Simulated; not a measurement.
# GaH₃+ (doublet): one geometry, many settings at distance Ga1–H3 = 2.118 Å

What do other methods and options give for GaH₃+ (doublet) at this geometry, and how long do they take?

Program: an electronic-structure code, Gaussian basis. Level of theory: the settings change from run to run. These are calculated values, not measurements.

21 further runs of the same task are left out: 10 for a known fault of the program, 6 that didn't finish, 5 set aside as unsound or not needed.

### Step 1. The system

The geometry derives from a PBE0/def2-TZVP stationary point (not a proven minimum). One bond is set to the value named and the two fragments are kept rigid. No spin-orbit coupling is included. The filled d shell of Ga may be among the frozen orbitals whatever the setting's name suggests; the logs give the count.

4 atoms, charge 1, spin multiplicity 2.

Atoms are counted from 1 here; the program's logs count them from 0.

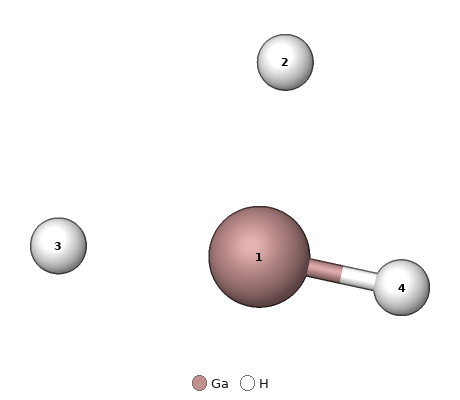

The structure; gallium pink, hydrogen white; atoms are numbered from 1 in the order of the file.

Geometry (Å):

```xyz
4
GaH3
Ga    0.00000    0.02469    0.00809
H     0.00000   -2.04791    0.00809
H     0.00000    0.19349   -2.10317
H     0.00000    0.14679    1.53526
```

### Step 2. CCSD on ROHF/cc-pVDZ

in.yaml

```yaml
crystal:
  periodic: [false, false, false]
  atoms:
    - {symbol: Ga, position_ang: [0.000000, 0.024686, 0.008093]}
    - {symbol: H, position_ang: [0.000000, -2.047905, 0.008093]}
    - {symbol: H, position_ang: [0.000000, 0.193492, -2.103169]}
    - {symbol: H, position_ang: [0.000000, 0.146791, 1.535263]}
basis:
  gaussian: {orbitals: cc-pVDZ}
total_charge: 1
magnetization: {spin_polarized: false, initial_magnetization: 1}
correlation: {method: ccsd, electrons: outside_noble_gas}
accuracy: high
```

Run with:

```bash
$ dft run in.yaml --threads 1 --pin off --events-out ev --progress --plain --max-ram 2393MiB
```

What it wrote:

```text
Functional definition: HF
  name "HF"
  cite "Fock, Z. Phys. 61, 126 (1930) doi:10.1007/BF01340294"
  parent pbe
  exchange = exact_x
  correlation = 0
870 factors; integrals over basis functions are off by at most 4.7e-9 eV
mean field evaluation 1: about -52368.0459 eV, gradient 7.4e0 eV
mean field evaluation 2: about -52368.0533 eV, gradient 7.4e0 eV
mean field evaluation 4: about -52369.0422 eV, gradient 1.4e0 eV
mean field evaluation 8: about -52369.0691 eV, gradient 1.9e-3 eV
mean field evaluation 16: about -52369.0602 eV, gradient 2.5e-1 eV
mean field evaluation 32: about -52369.0691 eV, gradient 5.7e-5 eV
mean field -52369.06905772 eV, -1924.5277908415 hartree, gradient 2.0e-8 eV, S^2 0.750000; 1 other end points of the search recorded, 0 dependent functions left out
mean field evaluation 64: about -52368.8412 eV, gradient 3.1e0 eV
14 core orbitals not correlated: weight in the atoms' cores, before any rotation towards them, 0.998 or more for the frozen orbitals, at most 0.001 for the correlated occupied ones
reference -52369.06905772 eV, -1924.5277908415 hartree; 3, 2 occupied and 25, 26 virtual orbitals, 870 factors
second order -1.53991523 eV of doubles, -0.01388352 eV of singles
cycle   1  -1.93892023 eV  change   -3.8e-1 eV  update   6.7e-2
cycle   2  -2.18668806 eV  change   -2.5e-1 eV  update   3.5e-2
cycle   3  -2.20951422 eV  change   -2.3e-2 eV  update   1.3e-2
cycle   4  -2.21712206 eV  change   -7.6e-3 eV  update   6.8e-3
cycle   5  -2.22143516 eV  change   -4.3e-3 eV  update   4.3e-3
cycle   6  -2.22158734 eV  change   -1.5e-4 eV  update   2.3e-3
cycle   7  -2.22289799 eV  change   -1.3e-3 eV  update   1.4e-3
cycle   8  -2.22313946 eV  change   -2.4e-4 eV  update   7.8e-4
cycle   9  -2.22273252 eV  change    4.1e-4 eV  update   3.4e-4
cycle  10  -2.22301213 eV  change   -2.8e-4 eV  update   1.9e-4
cycle  11  -2.22304529 eV  change   -3.3e-5 eV  update   9.1e-5
cycle  12  -2.22301489 eV  change    3.0e-5 eV  update   5.0e-5
cycle  13  -2.22298608 eV  change    2.9e-5 eV  update   2.5e-5
cycle  14  -2.22301360 eV  change   -2.8e-5 eV  update   1.2e-5
cycle  15  -2.22301600 eV  change   -2.4e-6 eV  update   3.1e-6
cycle  16  -2.22301382 eV  change    2.2e-6 eV  update   1.4e-6
cycle  17  -2.22301286 eV  change    9.6e-7 eV  update   5.9e-7
cycle  18  -2.22301265 eV  change    2.0e-7 eV  update   3.1e-7
cycle  19  -2.22301281 eV  change   -1.5e-7 eV  update   1.5e-7
cycle  20  -2.22301300 eV  change   -1.9e-7 eV  update   8.0e-8
cycle  21  -2.22301302 eV  change   -2.0e-8 eV  update   4.2e-8
cycle  22  -2.22301299 eV  change    2.6e-8 eV  update   2.3e-8
cycle  23  -2.22301299 eV  change    3.9e-9 eV  update   7.5e-8
cycle  24  -2.22301300 eV  change   -1.0e-8 eV  update   3.3e-8
cycle  25  -2.22301301 eV  change   -6.4e-9 eV  update   1.6e-8
cycle  26  -2.22301301 eV  change   2.3e-10 eV  update   9.6e-9
cycle  27  -2.22301300 eV  change    3.9e-9 eV  update   5.5e-9
cycle  28  -2.22301300 eV  change    2.0e-9 eV  update   2.4e-9
cycle  29  -2.22301300 eV  change    1.2e-9 eV  update  9.8e-10
cycle  30  -2.22301300 eV  change   3.2e-10 eV  update  4.3e-10
Total energy: -52371.29207072 eV, -1924.6094850624 hartree
```

Wall time 2.2 s (1 thread of Arm Neoverse V1, shared host).

From the report: correlation -2.2230 eV; T1 0.035; largest double amplitude 0.16.

### Step 3. MP2 on UHF/def2-TZVP

in.yaml

```yaml
crystal:
  periodic: [false, false, false]
  atoms:
    - {symbol: Ga, position_ang: [0.000000, 0.024686, 0.008093]}
    - {symbol: H, position_ang: [0.000000, -2.047905, 0.008093]}
    - {symbol: H, position_ang: [0.000000, 0.193492, -2.103169]}
    - {symbol: H, position_ang: [0.000000, 0.146791, 1.535263]}
basis:
  gaussian: {orbitals: def2-TZVP, point_charges: [{charge: -1.00, position_ang: [4.052, -0.310, 0.835]}]}
total_charge: 1
magnetization: {spin_polarized: true, initial_magnetization: 1}
correlation: {method: mp2, electrons: outside_noble_gas}
output: {forces: true}
```

Launched as before.

What it wrote:

```text
Functional definition: HF
  name "HF"
  cite "Fock, Z. Phys. 61, 126 (1930) doi:10.1007/BF01340294"
  parent pbe
  exchange = exact_x
  correlation = 0
472 factors; integrals over basis functions are off by at most 1.9e-3 eV
mean field evaluation 1: about -52372.5814 eV, gradient 7.0e0 eV
mean field evaluation 2: about -52372.5814 eV, gradient 7.0e0 eV
mean field evaluation 4: about -52373.5984 eV, gradient 1.2e0 eV
mean field evaluation 8: about -52373.6794 eV, gradient 3.6e-1 eV
mean field -52373.71240788 eV, -1924.6984308123 hartree, gradient 2.6e-6 eV, S^2 0.992351; 0 other end points of the search recorded, 0 dependent functions left out
14 core orbitals not correlated: weight in the atoms' cores, before any rotation towards them, 0.998 or more for the frozen orbitals, at most 0.001 for the correlated occupied ones
reference -52373.71240788 eV, -1924.6984308123 hartree; 3, 2 occupied and 49, 50 virtual orbitals, 472 factors
second order -1.43793139 eV of doubles, -0.00000000 eV of singles
the calculation of the forces begins
mean field evaluation 16: about -52373.7129 eV, gradient 3.5e-2 eV
Total energy: -52375.15033927 eV, -1924.7512738163 hartree
Atom 0 at     0.000000     0.024686     0.008093 Å, force     1.121811     0.075559    -3.610919 eV/Å
Atom 1 at     0.000000    -2.047905     0.008093 Å, force     0.046263     0.035641    -0.161978 eV/Å
Atom 2 at     0.000000     0.193492    -2.103169 Å, force    -0.105644    -0.346613     3.837351 eV/Å
Atom 3 at     0.000000     0.146791     1.535263 Å, force    -0.170173     0.194907     0.126724 eV/Å
Dipole moment:     0.150103    -0.184607     0.045854 e Å
```

Run time: 1.5 s. Hardware: 1 thread of Arm Neoverse V1, shared host.

From the report: ⟨S²⟩ of the determinant 0.992 (pure doublet: 0.75).

### Step 4. MP2 on UHF/def2-SVP

in.yaml, as its differences from that of step 3:

```diff
@@ -8,6 +8,6 @@
 basis:
-  gaussian: {orbitals: def2-TZVP, point_charges: [{charge: -1.00, position_ang: [4.052, -0.310, 0.835]}]}
+  gaussian: {orbitals: def2-SVP}
 total_charge: 1
 magnetization: {spin_polarized: true, initial_magnetization: 1}
-correlation: {method: mp2, electrons: outside_noble_gas}
+correlation: {method: mp2, electrons: all}
 output: {forces: true}
```

The command is unchanged.

What it wrote:

```text
Functional definition: HF
  name "HF"
  cite "Fock, Z. Phys. 61, 126 (1930) doi:10.1007/BF01340294"
  parent pbe
  exchange = exact_x
  correlation = 0
476 factors; integrals over basis functions are off by at most 1.1e-3 eV
mean field evaluation 1: about -52362.2204 eV, gradient 6.6e0 eV
mean field evaluation 2: about -52362.2204 eV, gradient 6.6e0 eV
mean field evaluation 4: about -52363.2004 eV, gradient 1.3e0 eV
mean field evaluation 8: about -52363.3007 eV, gradient 3.5e-1 eV
mean field evaluation 16: about -52363.3247 eV, gradient 4.4e-6 eV
mean field -52363.32472295 eV, -1924.3166904321 hartree, gradient 4.4e-6 eV, S^2 1.000783; 0 other end points of the search recorded, 0 dependent functions left out
reference -52363.32472295 eV, -1924.3166904321 hartree; 17, 16 occupied and 30, 31 virtual orbitals, 476 factors
second order -6.22242269 eV of doubles, -0.00000000 eV of singles
the calculation of the forces begins
Total energy: -52369.54714564 eV, -1924.5453602484 hartree
Atom 0 at     0.000000     0.024686     0.008093 Å, force    -0.000000    -0.016084    -3.502292 eV/Å
Atom 1 at     0.000000    -2.047905     0.008093 Å, force    -0.000000     0.153922    -0.194666 eV/Å
Atom 2 at     0.000000     0.193492    -2.103169 Å, force    -0.000000    -0.340635     3.725732 eV/Å
Atom 3 at     0.000000     0.146791     1.535263 Å, force     0.000000     0.202797    -0.028773 eV/Å
Dipole moment:     0.000000    -0.159533    -0.043215 e Å
```

It took 1.2 s on 1 thread of Arm Neoverse V1, shared host.

From the report: ⟨S²⟩ of the determinant 1.001 (pure doublet: 0.75).

### Step 5. MRCISD+Q(7,4)/6-31G

in.yaml, as its differences from that of step 4:

```diff
@@ -8,6 +8,6 @@
 basis:
-  gaussian: {orbitals: def2-SVP}
+  gaussian: {orbitals: 6-31G}
 total_charge: 1
-magnetization: {spin_polarized: true, initial_magnetization: 1}
-correlation: {method: mp2, electrons: all}
-output: {forces: true}
+magnetization: {spin_polarized: false, initial_magnetization: 1}
+hamiltonian: {pseudopotentials: {relativity: none}}
+correlation: {method: fic_mrcisd_q, electrons: valence, active_space: {window: {electrons: 7, orbitals: 4}}}
```

The command is unchanged.

What it wrote:

```text
Functional definition: HF
  name "HF"
  cite "Fock, Z. Phys. 61, 126 (1930) doi:10.1007/BF01340294"
  parent pbe
  exchange = exact_x
  correlation = 0
348 factors; integrals over basis functions are off by at most 6.9e-4 eV
mean field evaluation 1: about -52359.8680 eV, gradient 7.1e0 eV
mean field evaluation 2: about -52359.8906 eV, gradient 7.1e0 eV
mean field evaluation 4: about -52360.8269 eV, gradient 1.4e0 eV
mean field evaluation 8: about -52360.8496 eV, gradient 3.4e-3 eV
mean field evaluation 16: about -52359.4982 eV, gradient 6.6e-1 eV
mean field evaluation 32: about -52359.6595 eV, gradient 1.2e0 eV
mean field -52360.84964385 eV, -1924.2257329527 hartree, gradient 5.0e-6 eV, S^2 0.750000; 1 other end points of the search recorded, 0 dependent functions left out
reference -52360.84964385 eV, -1924.2257329527 hartree; 17, 16 occupied and 18, 19 virtual orbitals, 348 factors
state -52360.84964385 eV, -1924.2257329527 hartree
contracted CI cycle   1: correlation 0.00000000 eV, 0.0000000000 hartree, residual 3.21e1 eV
contracted CI cycle   2: correlation -5.01469445 eV, -0.1842866219 hartree, residual 4.66e0 eV
contracted CI cycle   3: correlation -5.33958351 eV, -0.1962260747 hartree, residual 1.79e0 eV
contracted CI cycle   4: correlation -5.38213708 eV, -0.1977898896 hartree, residual 6.38e-1 eV
contracted CI cycle   5: correlation -5.38792408 eV, -0.1980025578 hartree, residual 1.91e-1 eV
contracted CI cycle   6: correlation -5.38842569 eV, -0.1980209917 hartree, residual 8.04e-2 eV
contracted CI cycle   7: correlation -5.38850882 eV, -0.1980240468 hartree, residual 2.49e-2 eV
contracted CI cycle   8: correlation -5.38851827 eV, -0.1980243938 hartree, residual 9.77e-3 eV
contracted CI cycle   9: correlation -5.38851936 eV, -0.1980244339 hartree, residual 2.94e-3 eV
contracted CI cycle  10: correlation -5.38851949 eV, -0.1980244386 hartree, residual 1.05e-3 eV
state -52360.84964385 eV, -1924.2257329527 hartree; corrected -52366.62539037 eV, -1924.4379877226 hartree
WARN: 3 active orbitals are nearly empty or full. The corrections depend on them more than the energy does, and are more stable in an active space without them
Total energy: -52366.62539037 eV, -1924.4379877226 hartree
```

It took 0.93 s on 1 thread of Arm Neoverse V1, shared host.

From the report: 4 determinants; active occupations 2.00, 2.00, 2.00, 1.00. The report marks this result as in doubt.

### Step 6. BCCD on ROHF/6-31G

in.yaml, as its differences from that of step 5:

```diff
@@ -11,3 +11,3 @@
 magnetization: {spin_polarized: false, initial_magnetization: 1}
-hamiltonian: {pseudopotentials: {relativity: none}}
-correlation: {method: fic_mrcisd_q, electrons: valence, active_space: {window: {electrons: 7, orbitals: 4}}}
+correlation: {method: bccd, electrons: valence}
+scf: {lower_state_search: light}
```

Same command.

What it wrote:

```text
Functional definition: HF
  name "HF"
  cite "Fock, Z. Phys. 61, 126 (1930) doi:10.1007/BF01340294"
  parent pbe
  exchange = exact_x
  correlation = 0
348 factors; integrals over basis functions are off by at most 6.9e-4 eV
mean field evaluation 1: about -52359.8680 eV, gradient 7.1e0 eV
mean field evaluation 2: about -52359.8906 eV, gradient 7.1e0 eV
mean field evaluation 4: about -52360.8269 eV, gradient 1.4e0 eV
mean field evaluation 8: about -52360.8496 eV, gradient 3.4e-3 eV
mean field evaluation 16: about -52360.8491 eV, gradient 2.2e-1 eV
mean field evaluation 32: about -52360.8496 eV, gradient 3.3e-6 eV
mean field -52360.84964385 eV, -1924.2257329527 hartree, gradient 5.0e-6 eV, S^2 0.750000; 1 other end points of the search recorded, 0 dependent functions left out
mean field evaluation 64: about -52359.9570 eV, gradient 6.3e0 eV
9 core orbitals not correlated: weight in the atoms' cores, before any rotation towards them, 1.000 or more for the frozen orbitals, at most 0.000 for the correlated occupied ones
reference -52360.84964385 eV, -1924.2257329527 hartree; 8, 7 occupied and 18, 19 virtual orbitals, 348 factors
second order -5.62472155 eV of doubles, -0.01346392 eV of singles
cycle   1  -5.42133028 eV  change    2.2e-1 eV  update   7.8e-2
cycle   2  -5.77764619 eV  change   -3.6e-1 eV  update   4.0e-2
cycle   3  -5.82883534 eV  change   -5.1e-2 eV  update   2.1e-2
cycle   4  -5.82092165 eV  change    7.9e-3 eV  update   9.8e-3
cycle   5  -5.83500521 eV  change   -1.4e-2 eV  update   5.8e-3
cycle   6  -5.83498432 eV  change    2.1e-5 eV  update   3.4e-3
cycle   7  -5.83362636 eV  change    1.4e-3 eV  update   2.2e-3
cycle   8  -5.83473413 eV  change   -1.1e-3 eV  update   1.3e-3
cycle   9  -5.83500107 eV  change   -2.7e-4 eV  update   5.8e-4
cycle  10  -5.83475229 eV  change    2.5e-4 eV  update   2.6e-4
cycle  11  -5.83492671 eV  change   -1.7e-4 eV  update   1.4e-4
cycle  12  -5.83474437 eV  change    1.8e-4 eV  update   6.1e-5
cycle  13  -5.83482448 eV  change   -8.0e-5 eV  update   3.4e-5
cycle  14  -5.83478921 eV  change    3.5e-5 eV  update   2.2e-5
cycle  15  -5.83479546 eV  change   -6.3e-6 eV  update   1.3e-5
Total energy: -52366.68443931 eV, -1924.4401577311 hartree
```

It took 1.4 s on 1 thread of Arm Neoverse V1, shared host.

From the report: correlation -5.8348 eV; largest double amplitude 0.17.

### Step 7. CCSDT(Q) on ROHF/6-31G*

in.yaml, as its differences from that of step 6:

```diff
@@ -8,6 +8,6 @@
 basis:
-  gaussian: {orbitals: 6-31G}
+  gaussian: {orbitals: "6-31G*", point_charges: [{charge: 1.00, position_ang: [4.962, -0.674, -0.660]}]}
 total_charge: 1
 magnetization: {spin_polarized: false, initial_magnetization: 1}
-correlation: {method: bccd, electrons: valence}
-scf: {lower_state_search: light}
+correlation: {method: ccsdt_q, electrons: outside_noble_gas}
+scf: {lower_state_search: off}
```

Launched as before.

What it wrote:

```text
Functional definition: HF
  name "HF"
  cite "Fock, Z. Phys. 61, 126 (1930) doi:10.1007/BF01340294"
  parent pbe
  exchange = exact_x
  correlation = 0
these checks for a lower state are left out or cut short: stability, starts, cluster_reference, orbital_swaps, neighbouring_geometries, increment
690 factors; integrals over basis functions are off by at most 1.5e-7 eV
mean field evaluation 1: about -52358.3655 eV, gradient 7.4e0 eV
mean field evaluation 2: about -52358.3801 eV, gradient 7.5e0 eV
mean field evaluation 4: about -52359.3175 eV, gradient 1.8e0 eV
mean field evaluation 8: about -52359.3545 eV, gradient 1.9e-1 eV
mean field -52359.35491063 eV, -1924.1708025202 hartree, gradient 2.7e-6 eV, S^2 0.750000; 0 other end points of the search recorded, 0 dependent functions left out
14 core orbitals not correlated: weight in the atoms' cores, before any rotation towards them, 0.999 or more for the frozen orbitals, at most 0.001 for the correlated occupied ones
reference -52359.35491063 eV, -1924.1708025202 hartree; 3, 2 occupied and 24, 25 virtual orbitals, 690 factors
second order -1.27607434 eV of doubles, -0.01260597 eV of singles
cycle   1  -1.64553634 eV  change   -3.6e-1 eV  update   7.0e-2
cycle   2  -1.93355631 eV  change   -2.9e-1 eV  update   3.9e-2
cycle   3  -1.96490794 eV  change   -3.1e-2 eV  update   1.5e-2
cycle   4  -1.98114978 eV  change   -1.6e-2 eV  update   8.4e-3
cycle   5  -1.98882202 eV  change   -7.7e-3 eV  update   5.1e-3
cycle   6  -1.98818555 eV  change    6.4e-4 eV  update   2.9e-3
cycle   7  -1.99027480 eV  change   -2.1e-3 eV  update   1.9e-3
cycle   8  -1.99133287 eV  change   -1.1e-3 eV  update   1.2e-3
cycle   9  -1.99056760 eV  change    7.7e-4 eV  update   6.1e-4
cycle  10  -1.99105009 eV  change   -4.8e-4 eV  update   3.8e-4
cycle  11  -1.99096861 eV  change    8.1e-5 eV  update   1.9e-4
cycle  12  -1.99090830 eV  change    6.0e-5 eV  update   1.0e-4
cycle  13  -1.99084112 eV  change    6.7e-5 eV  update   6.5e-5
cycle  14  -1.99088769 eV  change   -4.7e-5 eV  update   3.8e-5
cycle  15  -1.99091254 eV  change   -2.5e-5 eV  update   1.4e-5
cycle  16  -1.99090892 eV  change    3.6e-6 eV  update   6.8e-6
cycle  17  -1.99090573 eV  change    3.2e-6 eV  update   3.0e-6
cycle  18  -1.99090421 eV  change    1.5e-6 eV  update   1.7e-6
cycle  19  -1.99090466 eV  change   -4.5e-7 eV  update   1.0e-6
cycle  20  -1.99090509 eV  change   -4.3e-7 eV  update   4.8e-7
perturbative correction -0.00132438 eV, -0.0000486702 hartree
Total energy: -52361.34714011 eV, -1924.2440156031 hartree
Checks for a lower state left out: stability, starts, cluster_reference, orbital_swaps, neighbouring_geometries, increment
```

Run time: 3.3 s. Hardware: 1 thread of Arm Neoverse V1, shared host.

From the report: correlation -1.9922 eV; T1 0.038; largest double amplitude 0.16.

### Step 8. NEVPT2(1,2)/STO-3G

in.yaml

```yaml
crystal:
  periodic: [false, false, false]
  atoms:
    - {symbol: Ga, position_ang: [0.000000, 0.024686, 0.008093]}
    - {symbol: H, position_ang: [0.000000, -2.047905, 0.008093]}
    - {symbol: H, position_ang: [0.000000, 0.193492, -2.103169]}
    - {symbol: H, position_ang: [0.000000, 0.146791, 1.535263]}
basis:
  gaussian: {orbitals: STO-3G}
total_charge: 1
magnetization: {spin_polarized: false, initial_magnetization: 1}
hamiltonian: {pseudopotentials: {relativity: none}}
correlation: {method: sc_nevpt2, electrons: outside_noble_gas, active_space: {window: {electrons: 1, orbitals: 2}}}
scf: {lower_state_search: light}
```

Launched as before.

What it wrote:

```text
Functional definition: HF
  name "HF"
  cite "Fock, Z. Phys. 61, 126 (1930) doi:10.1007/BF01340294"
  parent pbe
  exchange = exact_x
  correlation = 0
208 factors; integrals over basis functions are off by at most 1.3e-4 eV
mean field evaluation 1: about -51760.1054 eV, gradient 1.5e1 eV
mean field evaluation 2: about -51760.0971 eV, gradient 1.5e1 eV
mean field evaluation 4: about -51761.9732 eV, gradient 7.9e0 eV
mean field evaluation 8: about -51760.9791 eV, gradient 3.4e0 eV
mean field evaluation 16: about -51764.1778 eV, gradient 1.1e-2 eV
mean field evaluation 32: about -51763.9502 eV, gradient 6.8e-3 eV
mean field evaluation 64: about -51764.1792 eV, gradient 3.2e-5 eV
mean field evaluation 96: about -51764.1763 eV, gradient 1.6e-2 eV
mean field evaluation 128: about -51763.9502 eV, gradient 2.2e-2 eV
mean field evaluation 160: about -51764.1824 eV, gradient 3.2e-2 eV
mean field evaluation 192: about -51764.1742 eV, gradient 3.6e-2 eV
mean field -51764.17920179 eV, -1902.2984986451 hartree, gradient 2.5e-6 eV, S^2 0.750000; 15 other end points of the search recorded, 0 dependent functions left out
reference -51764.17920179 eV, -1902.2984986451 hartree; 17, 16 occupied and 4, 5 virtual orbitals, 208 factors
state -51764.17920179 eV, -1902.2984986451 hartree
state -51764.17920179 eV, -1902.2984986451 hartree; corrected -51765.61301853 eV, -1902.3511904383 hartree
WARN: 1 active orbitals are nearly empty or full. The corrections depend on them more than the energy does, and are more stable in an active space without them
Total energy: -51765.61301853 eV, -1902.3511904383 hartree
```

Run time: 1.3 s. Hardware: 1 thread of Arm Neoverse V1, shared host.

From the report: 1 determinant; active occupations 1.00, 0.00. The report marks this result as in doubt.

(Part 1 of 2 ends here.)
